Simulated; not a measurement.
# Geometry relaxation of Ti12S (part 1 of 3)

System: Ti12S (slab, 13 atoms in the cell).
Method: DFT PBE, scalar-relativistic, plane waves, PAW, PAW set soft_1, no spin polarisation.

The structure derives from an entry of the Crystallography Open Database. The input holds or restrains some coordinates. Figures and captions count atoms from 1; the log counts them from 0 in places.

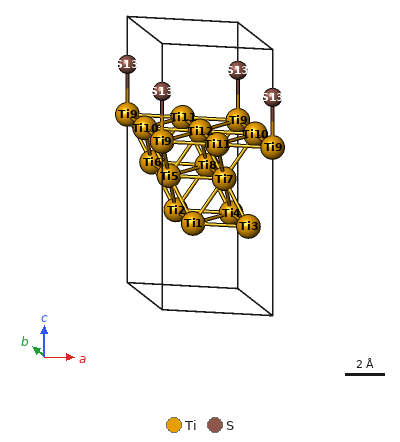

Figure 1. The starting structure (ball-and-stick view of the cell of the calculation, with the vacuum cut short, seen slightly off an axis; atoms are numbered from 1 in the order of the input).

Input file:
```yaml
crystal:
  lattice:
    - [5.815089385, 0.0, 0.0]
    - [-2.9075446925, 5.0360151327, 0.0]
    - [0.0, 0.0, 19.993525882]
  atoms:
    - { symbol: Ti, position: [0.3333333333, 0.1666666667, 0.2000647621] }
    - { symbol: Ti, position: [0.3333333333, 0.6666666667, 0.2000647621] }
    - { symbol: Ti, position: [0.8333333333, 0.1666666667, 0.2000647621] }
    - { symbol: Ti, position: [0.8333333333, 0.6666666667, 0.2000647621] }
    - { symbol: Ti, position: [0.1666666667, 0.3333333333, 0.3124429305] }
    - { symbol: Ti, position: [0.1666666667, 0.8333333333, 0.3124429305] }
    - { symbol: Ti, position: [0.6666666667, 0.3333333333, 0.3124429305] }
    - { symbol: Ti, position: [0.6666666667, 0.8333333333, 0.3124429305] }
    - { symbol: Ti, position: [0.0, 0.0, 0.4248138088] }
    - { symbol: Ti, position: [0.0, 0.5, 0.4248138088] }
    - { symbol: Ti, position: [0.5, 0.0, 0.4248138088] }
    - { symbol: Ti, position: [0.5, 0.5, 0.4248138088] }
    - { symbol: S, position: [0.0, 0.0, 0.5578568757] }
basis:
  ecutwfc: 420
kpoints:
  mp_grid: { grid: [6, 6, 1] }
hamiltonian:
  xc: pbe
  pseudopotentials: { kind: paw, paw: { folder: soft_1 } }
scf:
  occupations: { method: gaussian, width: 0.1 }
output:
  forces: true
  eigenvalues: true
relax:
  adjacent_minimum: "off"
  f_tol: 0.025
  max_steps: 16
  constraints:
    - { sites: [0, 1, 2, 3, 4, 5, 6, 7, 8, 9, 10, 11] }
    - { sites: [12], fix: xy }
efield:
  axis: 3
  dipole_correction: true
  ramp_width: 0.04
```

Machine: 2 threads of Intel Xeon (Granite Rapids), 32 GiB of memory available, shared host.

Run as:
```bash
dft run input.yaml --threads 2 --pin off --max-ram 6144MiB --backend cpu --events-out ev --progress --plain --runs-dir out
```

What the program printed:
```
Engine: dft, x86_64-unknown-linux-gnu
Pseudopotentials: kind: paw
Pseudopotential: Ti, paw, valence charge 12, recommended cutoff 420 eV (normal), [file]
Pseudopotential: S, paw, valence charge 6, recommended cutoff 420 eV (normal), [file]
Functional definition: PBE
  parameter kappa = 0.804
  parameter beta = 0.06672455060314922
  exchange = pbe_x(kappa = kappa, mu = beta*pi^2/3)
  correlation = pbe_c(beta = beta)
Crystal: 13 atoms, lattice volume = 585.508 Å³
Basis set: ecut = 420 eV, 11479 PW (Γ), exchange–correlation on 80×80×270 points (8 copies of the dense FFT grid, shifted against one another)
Bands: 90, of which v1, the nominal top of the filled ones, is band 75 counted from 1 (74 counted from 0)
Symmetry: 6 space group operations
Space group: P3m1 (ITA 156), of the structure as read, at distance tolerance 8.4e-5 Å
k-points: 7 of 36 (time reversal used)
Non-local potential: Ti, projectors of the file, l = 0: 3, l = 1: 2, l = 2: 3, l = 3: 1
Non-local potential: S, projectors of the file, l = 0: 2, l = 1: 2, l = 2: 1
PAW form: soft (Blöchl's): semilocal exchange-correlation on the pseudo side does not see the compensation charge
PAW one-centre angular grid: Ti, 590 points (default); XC on 64 Gauss nodes
PAW one-centre angular grid: S, 110 points (default); XC on 64 Gauss nodes
Initial density: superposition of atomic densities (neutral atoms: chi_scale 0, normalization atom)
Initial wavefunctions: pseudopotential atomic-orbital guess
Functional: x = pbe(κ = 0.804, μ = 0.2195149727645171), c = pbe(β = 0.06672455060314922)
SCF iter   1: F=—  HF=-30903.376713 eV  |F-HF|=—  |Δ(HF+E_count)|=         —  Δρ=5.81e-2  dr2=1.69e2  ethr=3.10e-3  p=0.000 e·Å  D=1.77e-6 V/Å  ΔV_dip=-0.00 eV  dr2_dipole=5.85e-1  V_vac-E_F(+/−)=7.93/7.93 eV  ⟨swp⟩=10.4  Hψ=3029  notcnv=0
efield: sawtooth ramp at fractional position 0.8590 (placed from the atoms, in the widest stretch of the axis that holds none; the zero of the levels goes with the place), width 0.0400; the density the first Hamiltonian is built on has a dipole p = 0.000 e·Å; the dipole correction subtracts the counter field D = 1.77e-6 V/Å, which shifts the + side's vacuum level by -0.00 eV against the − side's; the planar-averaged density in the ramp window peaks in size at 1.3e-5 e/Å³
preconditioner: auto → LDOS  [metal: Δε(μ)=0.050 eV  Ē_g=2.888 eV  σ=0.100 eV  W_gap=0.27  n_scr=84 (ndim 8)  ℏωp=11.3 eV  f_vac=0.505  D(μ)=15.51/eV (n_scr^D=96)  β→1.0]
SCF iter   2: F=—  HF=-30898.376613 eV  |F-HF|=—  |Δ(HF+E_count)|=    5.00e0  Δρ=5.52e-2  dr2=1.17e2  ethr=3.10e-3  p=-0.557 e·Å  D=-1.72e-1 V/Å  ΔV_dip=3.44 eV  dr2_dipole=6.91e0  V_vac-E_F(+/−)=5.86/2.42 eV  ⟨swp⟩=7.7  Hψ=2119  notcnv=0  defer=19
SCF iter   3: F=—  HF=-30891.611747 eV  |F-HF|=—  |Δ(HF+E_count)|=    6.76e0  Δρ=7.50e-3  dr2=2.11e0  ethr=3.10e-3  p=-0.163 e·Å  D=-5.05e-2 V/Å  ΔV_dip=1.01 eV  dr2_dipole=2.21e-4  V_vac-E_F(+/−)=6.28/5.27 eV  ⟨swp⟩=5.4  Hψ=1667  notcnv=0  defer=16
SCF iter   4: F=—  HF=-30891.473911 eV  |F-HF|=—  |Δ(HF+E_count)|=   1.38e-1  Δρ=3.14e-3  dr2=1.60e-1  ethr=1.41e-3  p=-0.205 e·Å  D=-6.34e-2 V/Å  ΔV_dip=1.27 eV  dr2_dipole=2.63e-2  V_vac-E_F(+/−)=6.01/4.74 eV  ⟨swp⟩=3.0  Hψ=1015  notcnv=0  defer=16
SCF iter   5: F=—  HF=-30891.477577 eV  |F-HF|=—  |Δ(HF+E_count)|=   3.67e-3  Δρ=1.78e-3  dr2=4.90e-2  ethr=1.07e-4  p=-0.194 e·Å  D=-6.00e-2 V/Å  ΔV_dip=1.20 eV  dr2_dipole=6.20e-7  V_vac-E_F(+/−)=5.87/4.67 eV  ⟨swp⟩=2.1  Hψ=893  notcnv=0  defer=16
SCF iter   6: F=—  HF=-30891.477502 eV  |F-HF|=—  |Δ(HF+E_count)|=   7.56e-5  Δρ=5.76e-4  dr2=1.14e-2  ethr=3.27e-5  p=-0.200 e·Å  D=-6.17e-2 V/Å  ΔV_dip=1.23 eV  dr2_dipole=2.35e-3  V_vac-E_F(+/−)=5.88/4.65 eV  ⟨swp⟩=2.0  Hψ=856  notcnv=0  defer=16
SCF iter   7: F=—  HF=-30891.478263 eV  |F-HF|=—  |Δ(HF+E_count)|=   7.62e-4  Δρ=2.59e-4  dr2=9.45e-4  ethr=7.60e-6  p=-0.202 e·Å  D=-6.24e-2 V/Å  ΔV_dip=1.25 eV  dr2_dipole=3.86e-4  V_vac-E_F(+/−)=5.86/4.61 eV  ⟨swp⟩=2.1  Hψ=768  notcnv=0  defer=16
SCF iter   8: F=—  HF=-30891.478437 eV  |F-HF|=—  |Δ(HF+E_count)|=   1.74e-4  Δρ=1.07e-4  dr2=1.47e-4  ethr=6.30e-7  p=-0.206 e·Å  D=-6.37e-2 V/Å  ΔV_dip=1.27 eV  dr2_dipole=5.85e-10  V_vac-E_F(+/−)=5.87/4.59 eV  ⟨swp⟩=2.1  Hψ=822  notcnv=0  defer=16
SCF iter   9: F=—  HF=-30891.478451 eV  |F-HF|=—  |Δ(HF+E_count)|=   1.39e-5  Δρ=4.19e-5  dr2=3.56e-5  ethr=9.83e-8  p=-0.207 e·Å  D=-6.41e-2 V/Å  ΔV_dip=1.28 eV  dr2_dipole=1.76e-6  V_vac-E_F(+/−)=5.86/4.58 eV  ⟨swp⟩=2.4  Hψ=785  notcnv=0  defer=16
SCF iter  10: F=-30891.478455 eV  HF=-30891.478459 eV  |F-HF|=3.93e-6  |Δ(HF+E_count)|=   8.42e-6  Δρ=2.63e-5  dr2=7.67e-6  ethr=1.04e-8  p=-0.208 e·Å  D=-6.43e-2 V/Å  ΔV_dip=1.29 eV  dr2_dipole=1.44e-7  V_vac-E_F(+/−)=5.86/4.58 eV  ⟨swp⟩=23.4  Hψ=3394  notcnv=0
WARN: efield: at this solve's end the planar-averaged density reaches 1.90e-5 e/Å³ inside the ramp window [0.8089, 0.9490] (bound 1e-5 e/Å³); the window's nearer edge stands 5.02 Å from this solve's nearest atom along the axis. Its work functions, free energy, forces, stress, dipole, levels and responses can be off, and this figure does not tell by how much. A short vacuum, a low `basis.ecutwfc` or `basis.ecutrho_ratio` and negative occupations (`scf.occupations.method`) can put density there. See the manual's quickstart, § The vacuum guard
SCF 1 converged in 10 iterations: F = -30891.478455 eV  dr2 = 7.67e-6
  greatest PAW one-centre occupation: 0.999 electrons in one spin orbital (limit 2), on the Ti atom at site 3 (counted from 0), in its partial waves of l = 0
relax step   1: F+E_penalty+E_count = -30891.47845540 eV  Δ(F+E_penalty+E_count) = +0.000e0 eV  max|allowed force component| = 3.604e0 eV/Å  Δτ_max = 0.0000 Å  (10 SCF iters, dr2 threshold 1.56e-5 eV, accepted)
Initial density: handed on by an earlier stage of this run
Initial wavefunctions: those handed on with the density
iter 1 solved again at ethr=2.39e-4 eV; its pass at ethr=3.10e-3 eV (dr2=3.59e-1 eV) is discarded
SCF iter   1: F=—  HF=-30892.183204 eV  |F-HF|=—  |Δ(HF+E_count)|=         —  Δρ=4.40e-3  dr2=3.65e-1  ethr=2.39e-4  p=-0.208 e·Å  D=-6.43e-2 V/Å  ΔV_dip=1.29 eV  dr2_dipole=6.31e-3  V_vac-E_F(+/−)=5.87/4.58 eV  ⟨swp⟩=2.0  Hψ=2024  notcnv=0  defer=10
efield: sawtooth ramp at fractional position 0.8590 (handed on by an earlier solve), width 0.0400; the density the first Hamiltonian is built on has a dipole p = -0.208 e·Å; the dipole correction subtracts the counter field D = -6.43e-2 V/Å, which shifts the + side's vacuum level by +1.29 eV against the − side's; the planar-averaged density in the ramp window peaks in size at 1.9e-5 e/Å³
preconditioner: auto → LDOS  [metal: Δε(μ)=0.016 eV  Ē_g=2.535 eV  σ=0.100 eV  W_gap=0.09  n_scr=84 (ndim 8)  ℏωp=11.3 eV  f_vac=0.525  D(μ)=24.99/eV (n_scr^D=214)  β→1.0]
SCF iter   2: F=—  HF=-30892.192288 eV  |F-HF|=—  |Δ(HF+E_count)|=   9.08e-3  Δρ=4.65e-3  dr2=4.34e-1  ethr=2.39e-4  p=-0.117 e·Å  D=-3.61e-2 V/Å  ΔV_dip=0.72 eV  dr2_dipole=2.32e-2  V_vac-E_F(+/−)=5.30/4.58 eV  ⟨swp⟩=3.1  Hψ=1052  notcnv=0  defer=10
SCF iter   3: F=—  HF=-30892.142783 eV  |F-HF|=—  |Δ(HF+E_count)|=   4.95e-2  Δρ=3.36e-4  dr2=1.19e-3  ethr=2.39e-4  p=-0.162 e·Å  D=-5.01e-2 V/Å  ΔV_dip=1.00 eV  dr2_dipole=1.40e-4  V_vac-E_F(+/−)=5.58/4.58 eV  ⟨swp⟩=2.0  Hψ=782  notcnv=0  defer=10
SCF iter   4: F=—  HF=-30892.143401 eV  |F-HF|=—  |Δ(HF+E_count)|=   6.18e-4  Δρ=1.28e-4  dr2=1.94e-4  ethr=7.90e-7  p=-0.161 e·Å  D=-4.98e-2 V/Å  ΔV_dip=1.00 eV  dr2_dipole=2.57e-5  V_vac-E_F(+/−)=5.57/4.58 eV  ⟨swp⟩=3.3  Hψ=1104  notcnv=0  defer=10
SCF iter   5: F=-30892.143413 eV  HF=-30892.143434 eV  |F-HF|=2.03e-5  |Δ(HF+E_count)|=   3.26e-5  Δρ=5.09e-5  dr2=3.30e-5  ethr=6.67e-8  p=-0.161 e·Å  D=-4.97e-2 V/Å  ΔV_dip=0.99 eV  dr2_dipole=2.63e-6  V_vac-E_F(+/−)=5.57/4.58 eV  ⟨swp⟩=16.9  Hψ=3207  notcnv=0
the search or the solves at the SCF's close seem to have found levels that the self-consistency loop had missed (the run counts 1). By its estimate they hold under 1e-12 electrons; where the run keeps them, the occupations were computed again with them
WARN: efield: at this solve's end the planar-averaged density reaches 1.91e-5 e/Å³ inside the ramp window [0.8089, 0.9490] (bound 1e-5 e/Å³); the window's nearer edge stands 5.02 Å from this solve's nearest atom along the axis. Its work functions, free energy, forces, stress, dipole, levels and responses can be off, and this figure does not tell by how much. A short vacuum, a low `basis.ecutwfc` or `basis.ecutrho_ratio` and negative occupations (`scf.occupations.method`) can put density there. See the manual's quickstart, § The vacuum guard
SCF 2 converged in 5 iterations: F = -30892.143413 eV  dr2 = 3.30e-5
  greatest PAW one-centre occupation: 0.999 electrons in one spin orbital (limit 2), on the Ti atom at site 0 (counted from 0), in its partial waves of l = 0
relax step   2: F+E_penalty+E_count = -30892.14341325 eV  Δ(F+E_penalty+E_count) = -6.650e-1 eV  max|allowed force component| = 3.105e0 eV/Å  Δτ_max = 0.1950 Å  (5 SCF iters, dr2 threshold 1.00e-4 eV, accepted)
SCF iter   1: F=—  HF=-30892.689687 eV  |F-HF|=—  |Δ(HF+E_count)|=         —  Δρ=5.81e-3  dr2=5.82e-1  ethr=2.43e-3  p=-0.161 e·Å  D=-4.97e-2 V/Å  ΔV_dip=0.99 eV  dr2_dipole=1.23e-4  V_vac-E_F(+/−)=5.58/4.58 eV  ⟨swp⟩=3.7  Hψ=1264  notcnv=0  defer=9
efield: sawtooth ramp at fractional position 0.8492 (placed anew in the vacuum of the place that an earlier solve handed on: the zero of the levels moves with the ramp), width 0.0400; the density the first Hamiltonian is built on has a dipole p = -0.161 e·Å; the dipole correction subtracts the counter field D = -4.97e-2 V/Å, which shifts the + side's vacuum level by +0.99 eV against the − side's; the planar-averaged density in the ramp window peaks in size at 9.0e-6 e/Å³
preconditioner: auto → LDOS  [metal: Δε(μ)=0.022 eV  Ē_g=2.602 eV  σ=0.100 eV  W_gap=0.12  n_scr=84 (ndim 8)  ℏωp=11.3 eV  f_vac=0.529  D(μ)=24.79/eV (n_scr^D=214)  β→1.0]
SCF iter   2: F=—  HF=-30892.689301 eV  |F-HF|=—  |Δ(HF+E_count)|=   3.86e-4  Δρ=5.33e-3  dr2=4.69e-1  ethr=3.88e-4  p=-0.056 e·Å  D=-1.74e-2 V/Å  ΔV_dip=0.35 eV  dr2_dipole=2.94e-2  V_vac-E_F(+/−)=4.92/4.58 eV  ⟨swp⟩=3.0  Hψ=1185  notcnv=0  defer=11
SCF iter   3: F=—  HF=-30892.625476 eV  |F-HF|=—  |Δ(HF+E_count)|=   6.38e-2  Δρ=5.49e-4  dr2=7.98e-3  ethr=3.13e-4  p=-0.110 e·Å  D=-3.40e-2 V/Å  ΔV_dip=0.68 eV  dr2_dipole=1.31e-3  V_vac-E_F(+/−)=5.26/4.58 eV  ⟨swp⟩=2.3  Hψ=855  notcnv=0  defer=11
SCF iter   4: F=—  HF=-30892.625700 eV  |F-HF|=—  |Δ(HF+E_count)|=   2.25e-4  Δρ=1.91e-4  dr2=7.22e-4  ethr=5.32e-6  p=-0.107 e·Å  D=-3.32e-2 V/Å  ΔV_dip=0.66 eV  dr2_dipole=1.89e-4  V_vac-E_F(+/−)=5.24/4.58 eV  ⟨swp⟩=2.6  Hψ=864  notcnv=0  defer=10
SCF iter   5: F=-30892.625711 eV  HF=-30892.625751 eV  |F-HF|=4.02e-5  |Δ(HF+E_count)|=   5.04e-5  Δρ=6.37e-5  dr2=5.70e-5  ethr=6.67e-8  p=-0.108 e·Å  D=-3.33e-2 V/Å  ΔV_dip=0.66 eV  dr2_dipole=8.73e-7  V_vac-E_F(+/−)=5.24/4.58 eV  ⟨swp⟩=15.1  Hψ=3381  notcnv=0
SCF 3 converged in 5 iterations: F = -30892.625711 eV  dr2 = 5.70e-5
relax step   3: F+E_penalty+E_count = -30892.62571067 eV  Δ(F+E_penalty+E_count) = -4.823e-1 eV  max|allowed force component| = 1.622e0 eV/Å  Δτ_max = 0.1950 Å  (5 SCF iters, dr2 threshold 1.00e-4 eV, accepted)
```

Timing: the PBE relaxation behind this (13 atoms in its input) needed 61 s on 2 threads of Intel Xeon 6975P-C (Granite Rapids). The machine was shared, so the time is rough. The program was a development build.
